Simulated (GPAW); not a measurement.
## F K ELNES/XANES of LiPF6 (R-3) from DFT

Aim: the near-edge shape at the F K edge of LiPF6 (R-3), and what the core hole does to it.

Calculated with GPAW 26.7.0; X-ray absorption from dipole matrix elements to empty bands, plane-wave PAW LDA.

### 1. The starting structure

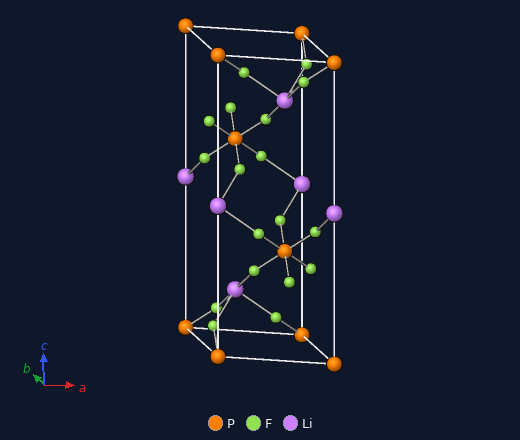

The starting structure, seen slightly off an axis (phosphorus orange, fluorine green, lithium purple). This picture shows the conventional cell, with its axes. Bonds to atoms that aren't drawn are left out. Some periodic images of atoms are drawn too.

As a file:

```cif
data_structure
_symmetry_space_group_name_H-M 'P 1'
_symmetry_Int_Tables_number 1
_cell_length_a 4.9942
_cell_length_b 4.9942
_cell_length_c 4.9942
_cell_angle_alpha 57.477
_cell_angle_beta 57.477
_cell_angle_gamma 57.477
_cell_volume 82.97
loop_
_atom_site_label
_atom_site_type_symbol
_atom_site_fract_x
_atom_site_fract_y
_atom_site_fract_z
_atom_site_occupancy
P1 P 0.00000 0.00000 0.00000 1
F2 F 0.32608 0.11694 0.78137 1
F3 F 0.78137 0.32608 0.11694 1
F4 F 0.11694 0.78137 0.32608 1
F5 F 0.21863 0.67392 0.88306 1
F6 F 0.88306 0.21863 0.67392 1
F7 F 0.67392 0.88306 0.21863 1
Li8 Li 0.50000 0.50000 0.50000 1
```

### 2. The field without a hole

A plain self-consistent run shows whether there is a gap, which decides the set-up of the core-hole run.

Contents of scf.py:

```python
import numpy as np
from ase import Atoms
from ase.parallel import parprint, paropen
from gpaw import GPAW, PW, FermiDirac, Mixer, MixerDif, setup_paths
from gpaw.test import gen
setup_paths.insert(0, '.')
gen('F', name='nch1s', xcname='LDA', corehole=(1, 0, 0), write_xml=True)
from gpaw.mpi import world
world.barrier()

atoms = Atoms('PF6Li',
    cell=[[2.40126302, 1.38636985, 4.15377473],
     [-2.40126302, 1.38636985, 4.15377473],
     [0, -2.7727397, 4.15377473]],
    scaled_positions=[[0, 0, 0],
     [0.32608429, 0.1169386, 0.7813682],
     [0.7813682, 0.32608429, 0.1169386],
     [0.1169386, 0.7813682, 0.32608429],
     [0.2186318, 0.67391571, 0.8830614],
     [0.8830614, 0.2186318, 0.67391571],
     [0.67391571, 0.8830614, 0.2186318],
     [0.5, 0.5, 0.5]],
    pbc=True)
atoms.calc = calc = GPAW(legacy_gpaw=True, mode=PW(500, force_complex_dtype=True), xc='LDA', setups={1: 'nch1s'},
    kpts={'size': (6, 6, 6), 'gamma': True}, occupations=FermiDirac(0.05),
    charge=0, mixer=Mixer(0.1, 5, 50), maxiter=150,
    convergence={'density': 0.0001, 'eigenstates': 1e-6}, txt='scf.txt')
energy = atoms.get_potential_energy() + calc.get_reference_energy()
ef = calc.get_fermi_level()
out = dict(energy=energy, fermi=ef, forces=atoms.get_forces().tolist())
parprint(f'all-electron energy {energy:.4f} eV, Fermi level {ef:.4f} eV')
ev = np.array([[calc.get_eigenvalues(k, s) for k in range(len(calc.get_ibz_k_points()))] for s in range(calc.get_number_of_spins())])
out['homo'], out['lumo'], out['counts'] = ev[ev < ef].max(), ev[ev > ef].min(), sorted(set((ev < ef).sum((0, 2)).tolist()))
out['filled'] = (ev[:, 0] < ef).sum(1).tolist()
import json
with paropen('out.json', 'w') as f:
    json.dump(out, f)
```

Command:

```bash
$ OMP_NUM_THREADS=1 mpirun -n 4 gpaw python scf.py
```

Numbers of over 12 decimals in the logs are rounded to 6 here.

What it wrote:

```text
Input parameters:
  convergence: {density: 0.0001,
                eigenstates: 1e-06}
  kpts: {gamma: True,
         size: (6, 6, 6)}
  maxiter: 150
  mixer: {backend: pulay,
          beta: 0.1,
          method: separate,
          nmaxold: 5,
          weight: 50}
  mode: {ecut: 500.0,
         force_complex_dtype: True,
         name: pw}
  occupations: {fixmagmom: False,
                name: fermi-dirac,
                width: 0.05}
  setups: {1: nch1s}

Initialize ...

[... PAW data sets ...]

Reference energy: -25665.967353  # eV

Spin-paired calculation

[... convergence settings ...]
Symmetries present (total): 1
  [... symmetry matrices ...]

216 k-points: 6 x 6 x 6 Monkhorst-Pack grid + [1/12,1/12,1/12]
112 k-points in the irreducible part of the Brillouin zone
       k-points in crystal coordinates                weights
   0:     0.00000000    0.00000000    0.00000000          1/216
   1:     0.00000000    0.00000000    0.16666667          2/216
   2:     0.00000000    0.00000000    0.33333333          2/216
   3:     0.00000000    0.00000000    0.50000000          1/216
   4:     0.00000000    0.16666667   -0.33333333          2/216
   5:     0.00000000    0.16666667   -0.16666667          2/216
   6:     0.00000000    0.16666667    0.00000000          2/216
   7:     0.00000000    0.16666667    0.16666667          2/216
   8:     0.00000000    0.16666667    0.33333333          2/216
   9:     0.00000000    0.16666667    0.50000000          2/216
          ...
 111:     0.50000000    0.50000000    0.50000000          1/216

Wave functions: Plane wave expansion
  Cutoff energy: 500.000 eV
  Number of coefficients (min, max): 2089, 2124
  Pulay-stress correction: 0.000000 eV/Ang^3 (de/decut=0.000000)
  Using FFTW library
  Wavefunction extrapolation:
    Improved wavefunction reuse through dual PAW basis

Occupation numbers: Fermi-Dirac:
  width: 0.0500  # eV

Eigensolver
   Davidson(niter=2)

Densities:
  Coarse grid: 27*27*27 grid
  Fine grid: 54*54*54 grid
  Total Charge: 0.000000

Density mixing:
  Method: separate
  Backend: pulay
  Linear mixing parameter: 0.1
  old densities: 5
  Width of damping distribution: 1.1
  Damping of long wavelength oscillations: 50

[... Hamiltonian set-up ...]
Number of atoms: 8
Number of atomic orbitals: 32
Number of bands in calculation: 32
Number of valence electrons: 48
Bands to converge: occupied

... initialized

Initializing position-dependent things.

Density initialized from atomic densities
Creating initial wave functions:
  32 bands from LCAO basis set

            F
         F      F
            Li
        F      F
            F

            P

Atomic positions and initial magnetic moments

Positions:
   0 P      0.000000    0.000000    0.000000    ( 0.0000,  0.0000,  0.0000)
   1 F      0.502214   -1.552337    5.085845    ( 0.0000,  0.0000,  0.0000)
   2 F      1.093256    1.211098    5.085845    ( 0.0000,  0.0000,  0.0000)
   3 F     -1.595470    0.341239    5.085845    ( 0.0000,  0.0000,  0.0000)
   4 F     -1.093256   -1.211098    7.375479    ( 0.0000,  0.0000,  0.0000)
   5 F      1.595470   -0.341239    7.375479    ( 0.0000,  0.0000,  0.0000)
   6 F     -0.502214    1.552337    7.375479    ( 0.0000,  0.0000,  0.0000)
   7 Li     0.000000    0.000000    6.230662    ( 0.0000,  0.0000,  0.0000)

Unit cell:
           periodic     x           y           z      points  spacing
  1. axis:    yes    2.401263    1.386370    4.153775    27     0.1461
  2. axis:    yes   -2.401263    1.386370    4.153775    27     0.1461
  3. axis:    yes    0.000000   -2.772740    4.153775    27     0.1461

  Lengths:   4.994190   4.994190   4.994190
  Angles:   57.476811  57.476811  57.476811

Effective grid spacing dv^(1/3) = 0.1615

iter:   1   -46.105622
iter:   2   -44.840149   -1.45  -1.10
iter:   3   -43.376503   -0.75  -1.19
iter:   4   -43.482823   -1.92  -1.56
iter:   5   -43.367416   -1.84  -1.85
iter:   6   -43.371163   -3.90  -2.86
iter:   7   -43.367705c  -4.05  -2.61
iter:   8   -43.367288c  -4.42  -2.98
iter:   9   -43.367263c  -5.75  -3.28
iter:  10   -43.367194c  -5.00  -3.42
iter:  11   -43.367195c  -6.21c -4.39c

Converged after 11 iterations.

Dipole moment: (0.000000, -0.000000, -0.000000) |e|*Ang

Energy contributions relative to reference atoms: (reference = -25665.967353)

Kinetic:        +42.143617
Potential:      -36.897992
External:        +0.000000
XC:             -49.872242
Entropy (-ST):   -0.000000
Local:           +1.259421
SIC:             +0.000000
--------------------------
Free energy:    -43.367195
Extrapolated:   -43.367195

Showing only first 2 kpts
 Kpt  Band  Eigenvalues  Occupancy
  0    22     -1.19682    2.00000
  0    23     -1.19682    2.00000
  0    24      6.88108    0.00000
  0    25     10.64037    0.00000

  1    22     -1.21023    2.00000
  1    23     -1.19517    2.00000
  1    24      7.18747    0.00000
  1    25     10.48822    0.00000

Fermi level: 2.08563

Gap: 8.076 eV
Transition (v -> c):
  (s=0, k=6, n=23, [0.00, 0.17, 0.00]) -> (s=0, k=0, n=24, [0.00, 0.00, 0.00])
Direct/indirect transitions are different
Direct gap: 8.078 eV
Transition at: (s=0, k=0, n=23, [0.00, 0.00, 0.00])

Forces in eV/Ang:
  0 P    -0.00000   -0.00000   -0.00000
  1 F     0.07107    0.13104    0.10106
  2 F    -0.14903   -0.00397    0.10106
  3 F     0.07795   -0.12708    0.10106
  4 F     0.14903    0.00397   -0.10106
  5 F    -0.07795    0.12708   -0.10106
  6 F    -0.07107   -0.13104   -0.10106
  7 Li   -0.00000    0.00000    0.00000
Scalar-relativistic atomic LDA calculation for F (Fluorine, Z=9)
Core hole in 1s state (1s occupation: 2.0)
300 radial gridpoints.
|------------------------------------------------|
|------------------------------------------------|
[... the atom generator's iteration count ...]

Energy contributions:
-------------------------
Kinetic:      +98.924702
XC:            -9.628727
Potential:   -188.480882
-------------------------
Total:        -99.184907

state      eigenvalue         ekin         rmax
-----------------------------------------------
1s^2.0 :   -24.213779    36.855229        0.115
2s^2.0 :    -1.089490     4.159703        0.767
2p^5.0 :    -0.415007     3.378968        0.703
-----------------------------------------------
(units: Bohr and Hartree)

Generating PAW setup
Kinetic energy of the core from tauc = 73.784289
Cutoffs:
rc(s)=1.200
rc(p)=1.200
rc(d)=1.200
rc(vbar)=1.080
rc(comp)=1.200
rc(nct)=1.200

Kinetic energy of the core states: 73.710458
Charge: 0.0
Core electrons: 2.0
Valence electrons: 7.0
Pseudo-core charge: 0.000387
Shape function alpha=6.944
Pseudo-electron charge 6.013308
state    eigenvalue         norm
--------------------------------
2s(2) :    -1.089490     1.062936
*s    :    -0.089490
2p(5) :    -0.415007     0.777410
*p    :     0.584993
*d    :     0.000000
--------------------------------

Diagonalizing with gridspacing h=0.050

state   all-electron     PAW
-------------------------------
2s:      -1.089490    -1.091166
2p:      -0.415007    -0.417133
*d:                    0.051257
*f:                    0.077758
-------------------------------
all-electron energy -25709.3345 eV, Fermi level 2.0856 eV
```

Elapsed: 27 s, on 4 MPI ranks of Intel Xeon 6975P-C (Granite Rapids), shared host; peak memory 0.26 GiB.

The mesh shows a gap of 8.08 eV, so the hole is first treated in a charged cell, without the excited electron.

### 3. Spectrum without a core hole, F atom 2

This cheap baseline ignores the attraction of the hole: it shows the absorber's empty states as they are in the ground state. The data set with a hole of occupation 0 only carries the core orbital.

The absorber has 1 P at 1.62 Å and 1 Li at 1.99 Å (bent, 147°, site symmetry 1).

Contents of xas.py:

```python
import numpy as np
from ase import Atoms
from ase.parallel import parprint, paropen
from gpaw import GPAW, PW, FermiDirac, Mixer, MixerDif, setup_paths
from gpaw.test import gen
setup_paths.insert(0, '.')
gen('F', name='nch1s', xcname='LDA', corehole=(1, 0, 0), write_xml=True)
from gpaw.mpi import world
world.barrier()

atoms = Atoms('PF6Li',
    cell=[[2.40126302, 1.38636985, 4.15377473],
     [-2.40126302, 1.38636985, 4.15377473],
     [0, -2.7727397, 4.15377473]],
    scaled_positions=[[0, 0, 0],
     [0.32608429, 0.1169386, 0.7813682],
     [0.7813682, 0.32608429, 0.1169386],
     [0.1169386, 0.7813682, 0.32608429],
     [0.2186318, 0.67391571, 0.8830614],
     [0.8830614, 0.2186318, 0.67391571],
     [0.67391571, 0.8830614, 0.2186318],
     [0.5, 0.5, 0.5]],
    pbc=True)
atoms.calc = calc = GPAW(legacy_gpaw=True, mode=PW(500, force_complex_dtype=True), xc='LDA', setups={1: 'nch1s'},
    kpts={'size': (6, 6, 6), 'gamma': True}, occupations=FermiDirac(0.02),
    charge=0, mixer=Mixer(0.1, 5, 50), maxiter=150,
    convergence={'density': 0.0001, 'eigenstates': 1e-6}, txt='scf.txt')
energy = atoms.get_potential_energy() + calc.get_reference_energy()
ef = calc.get_fermi_level()
out = dict(energy=energy, fermi=ef, forces=atoms.get_forces().tolist())
parprint(f'all-electron energy {energy:.4f} eV, Fermi level {ef:.4f} eV')
ev = np.array([[calc.get_eigenvalues(k, s) for k in range(len(calc.get_ibz_k_points()))] for s in range(calc.get_number_of_spins())])
out['homo'], out['lumo'], out['counts'] = ev[ev < ef].max(), ev[ev > ef].min(), sorted(set((ev < ef).sum((0, 2)).tolist()))
out['filled'] = (ev[:, 0] < ef).sum(1).tolist()

from ase.units import Ha
from gpaw.xas import dipole_matrix_elements
nb = int(calc.get_number_of_electrons() / 2) + 53
top, nb = nb, nb + 8 + nb // 12
nscf = calc.fixed_density(kpts={'size': (5, 5, 5), 'gamma': True}, nbands=nb,
    convergence={'bands': top, 'eigenstates': 5e-3}, maxiter=60, txt='nscf.txt')
cell = atoms.cell.array
ops = [cell.T @ U.T @ np.linalg.inv(cell.T) for U in nscf.wfs.kd.symmetry.op_scc]
filled = [24]  # bands filled in the ground state, by spin
E = np.arange(-25, 34, 0.1)
fwhm = np.interp(E, [4, 25], [0.9, 3.5])
Y, X, zero, highest = 0, 0, 1e9, 1e9
for spin in range(nscf.get_number_of_spins()):
    wfs = nscf.wfs
    mine = wfs.bd.get_slice()  # this rank's bands
    A = dipole_matrix_elements(wfs.setups[1])
    eps = np.zeros((wfs.kd.nibzkpts, nb))
    d = np.zeros((3, A.shape[1], wfs.kd.nibzkpts, nb), complex)
    for kpt in wfs.kpt_u:
        if kpt.s == spin and 1 in kpt.P_ani:
            eps[kpt.k, mine] = kpt.eps_n * Ha
            d[:, :, kpt.k, mine] = (kpt.weight * wfs.nspins / 2) ** 0.5 * np.inner(A, kpt.P_ani[1])
    world.sum(eps)
    world.sum(d)
    T = np.einsum('amkn,bmkn->abkn', d, d.conj()).real
    T = sum(np.einsum('ai,ijkn,bj->abkn', R, T, R) for R in ops) / len(ops)
    empty = np.ones_like(eps, bool) & (np.arange(nb) >= filled[spin])
    zero, highest = min(zero, eps[empty].min()), min(highest, eps[:, top - 1].min())
    lines = [(eps, T, empty)] if spin == 0 else lines + [(eps, T, empty)]
for eps, T, empty in lines:
    f = np.einsum('aakn->akn', T).reshape(3, -1)
    x = eps.ravel() - zero
    w = np.interp(x, E, fwhm) / 2.35482
    g = np.exp(-0.5 * ((E[:, None] - x) / w) ** 2) / (w * (2 * np.pi) ** 0.5)
    Y = Y + (f * empty.ravel()) @ g.T
    X = X + (f * ~empty.ravel()) @ g.T
out.update(E=E.round(2).tolist(), xas=Y.tolist(), xes=X.tolist(), zero=zero, valid=highest - zero, nk=len(eps), nb=nb)
for i in range(0, len(E), 10):
    parprint(f'{E[i]:7.2f}', *(f'{v:10.3e}' for v in Y[:, i]))
import json
with paropen('out.json', 'w') as f:
    json.dump(out, f)
```

Command:

```bash
$ OMP_NUM_THREADS=1 mpirun -n 4 gpaw python xas.py
```

What it wrote:

```text
Input parameters:
  convergence: {density: 0.0001,
                eigenstates: 1e-06}
  kpts: {gamma: True,
         size: (6, 6, 6)}
  maxiter: 150
  mixer: {backend: pulay,
          beta: 0.1,
          method: separate,
          nmaxold: 5,
          weight: 50}
  mode: {ecut: 500.0,
         force_complex_dtype: True,
         name: pw}
  occupations: {fixmagmom: False,
                name: fermi-dirac,
[...]
*p    :     0.584993
*d    :     0.000000
--------------------------------

Diagonalizing with gridspacing h=0.050

state   all-electron     PAW
-------------------------------
2s:      -1.089490    -1.091166
2p:      -0.415007    -0.417133
*d:                    0.051257
*f:                    0.077758
-------------------------------
all-electron energy -25709.3345 eV, Fermi level 2.0856 eV
[...]
32.00  3.914e-05  3.888e-05  4.473e-05
  33.00  3.799e-05  3.525e-05  3.891e-05
[key lines of the parts left out:]
Converged after 11 iterations.
Dipole moment: (0.000000, -0.000000, -0.000000) |e|*Ang
Free energy:    -43.367195
Fermi level: 2.08563
```

It took 47 s on 4 MPI ranks; peak memory 0.38 GiB; 3.1 min of CPU time.

The F K spectrum, F atom 2, no core hole (energy from the lowest empty level; intensity scaled to a mean of 1 over the first 20 eV; polarised curves are means over the symmetry-equivalent atoms):

```
E (eV)  isotropic  ε ⊥ c  ε ∥ c
  -2.0       0.00   0.00   0.00
  -0.5       0.01   0.01   0.01
   1.0       1.02   1.02   1.00
   2.5       0.06   0.06   0.07
   4.0       1.01   0.99   1.06
   5.5       1.37   1.43   1.24
   7.0       1.50   1.56   1.39
   8.5       2.44   2.45   2.41
  10.0       2.58   2.45   2.82
  11.5       0.98   0.84   1.27
  13.0       0.51   0.52   0.48
  14.5       0.52   0.59   0.39
  16.0       0.47   0.51   0.39
  17.5       0.36   0.38   0.31
  19.0       0.40   0.40   0.40
  20.5       0.47   0.46   0.51
  22.0       0.60   0.59   0.61
  23.5       0.77   0.77   0.75
  25.0       0.82   0.85   0.77
  26.5       0.85   0.89   0.77
  28.0       0.88   0.91   0.81
  29.5       0.85   0.83   0.88
```

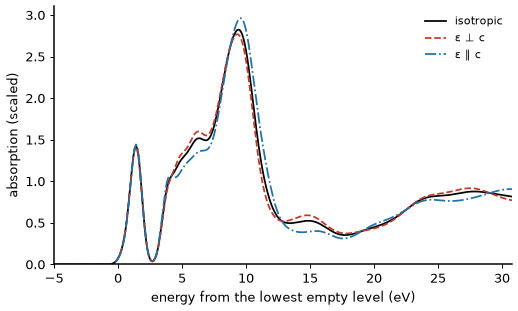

The F K edge, F atom 2, no core hole: main maxima at 1.4 and 9.4 eV.

Main maxima below 24 eV (height): 1.4 eV (1.42) and 9.4 eV (2.83). A K edge sees empty p states on the absorber.

The same matrix elements for filled bands give the F K emission of F atom 2 (ground-state approximation; energy from the lowest empty level, largest value 1):

```
E (eV)  emission
 -24.0      0.00
 -22.5      0.00
 -21.0      0.00
 -19.5      0.00
 -18.0      0.00
 -16.5      0.08
 -15.0      0.00
 -13.5      0.40
 -12.0      0.24
 -10.5      0.34
  -9.0      1.00
  -7.5      0.16
  -6.0      0.00
  -4.5      0.00
  -3.0      0.00
  -1.5      0.00
   0.0      0.00
   1.5      0.00
   3.0      0.00
```

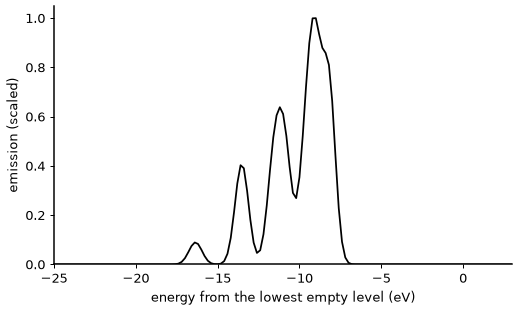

X-ray emission from the filled bands.

Emission maxima: -16.4 eV (0.09), -13.6 eV (0.40), -11.2 eV (0.64) and -9.0 eV (1.00).

### 4. Reference energy of the cell

The photon energy needs a difference of total energies, so the cell and mesh of the coming hole run are first run without a hole.

This run holds the same structure in another cell (a 4.994 → 4.803 Å, b 4.994 → 4.803 Å, α 57.5 → 118.7°, β 57.5 → 90.0°, γ 57.5 → 120.0°).

scf.py: that of step 2 with these lines changed.

```diff
@@ -11,16 +11,16 @@
 atoms = Atoms('PF6Li',
-    cell=[[2.40126302, 1.38636985, 4.15377473],
-     [-2.40126302, 1.38636985, 4.15377473],
-     [0, -2.7727397, 4.15377473]],
+    cell=[[4.80252604, 0, 0],
+     [-2.40126302, -4.15910955, 0],
+     [0, 2.7727397, -4.15377473]],
     scaled_positions=[[0, 0, 0],
-     [0.32608429, 0.1169386, 0.7813682],
-     [0.7813682, 0.32608429, 0.1169386],
-     [0.1169386, 0.7813682, 0.32608429],
-     [0.2186318, 0.67391571, 0.8830614],
-     [0.8830614, 0.2186318, 0.67391571],
-     [0.67391571, 0.8830614, 0.2186318],
-     [0.5, 0.5, 0.5]],
+     [0.8830614, 0.55697711, 0.77560891],
+     [0.67391571, 0.89254751, 0.77560891],
+     [0.2186318, 0.1016932, 0.77560891],
+     [0.32608429, 0.10745249, 0.22439109],
+     [0.7813682, 0.8983068, 0.22439109],
+     [0.1169386, 0.44302289, 0.22439109],
+     [0.5, 0, 0.5]],
     pbc=True)
 atoms.calc = calc = GPAW(legacy_gpaw=True, mode=PW(500, force_complex_dtype=True), xc='LDA', setups={1: 'nch1s'},
-    kpts={'size': (6, 6, 6), 'gamma': True}, occupations=FermiDirac(0.05),
+    kpts={'size': (5, 5, 5), 'gamma': True}, occupations=FermiDirac(0.02),
     charge=0, mixer=Mixer(0.1, 5, 50), maxiter=150,
```

Command:

```bash
$ OMP_NUM_THREADS=1 mpirun -n 4 gpaw python scf.py
```

What it wrote:

```text
Input parameters:
  convergence: {density: 0.0001,
                eigenstates: 1e-06}
  kpts: {gamma: True,
         size: (5, 5, 5)}
  maxiter: 150
  mixer: {backend: pulay,
          beta: 0.1,
          method: separate,
          nmaxold: 5,
          weight: 50}
  mode: {ecut: 500.0,
         force_complex_dtype: True,
         name: pw}
  occupations: {fixmagmom: False,
                name: fermi-dirac,
[...]
--------------------------------
2s(2) :    -1.089490     1.062936
*s    :    -0.089490
2p(5) :    -0.415007     0.777410
*p    :     0.584993
*d    :     0.000000
--------------------------------

Diagonalizing with gridspacing h=0.050

state   all-electron     PAW
-------------------------------
2s:      -1.089490    -1.091166
2p:      -0.415007    -0.417133
*d:                    0.051257
*f:                    0.077758
-------------------------------
all-electron energy -25709.3344 eV, Fermi level 2.0853 eV
[key lines of the parts left out:]
Converged after 11 iterations.
Dipole moment: (0.000000, 0.000000, -0.000000) |e|*Ang
Free energy:    -43.367078
Fermi level: 2.08530
```

Elapsed: 14 s, on 4 MPI ranks; peak memory 0.23 GiB; 54 s of CPU time.

Reference energy: -25709.334 eV with the cores included.

(Continued in part 2 of 3.)

[Banner, clock and machine lines of the logs are left out without a mark of their own.]

[Logs are printed without paths, hosts, clocks, repeated set-up lines and the standing remarks that a program may print on its own settings, such as how far it seeks lower states.]

[Hosts, paths, dates, database ids (printed as entryN), source tags and the programs' standing remarks are cut or masked in the printed files.]

[Lists of maxima count a maximum above −3 eV only where it reaches 4 % of the highest in the window and stands out from its surroundings by 2 % of it (1.5 % where it reaches 55 %); shoulders and weaker maxima are passed over, and of the rest the first, up to two pre-edge ones and the few strongest are named.]
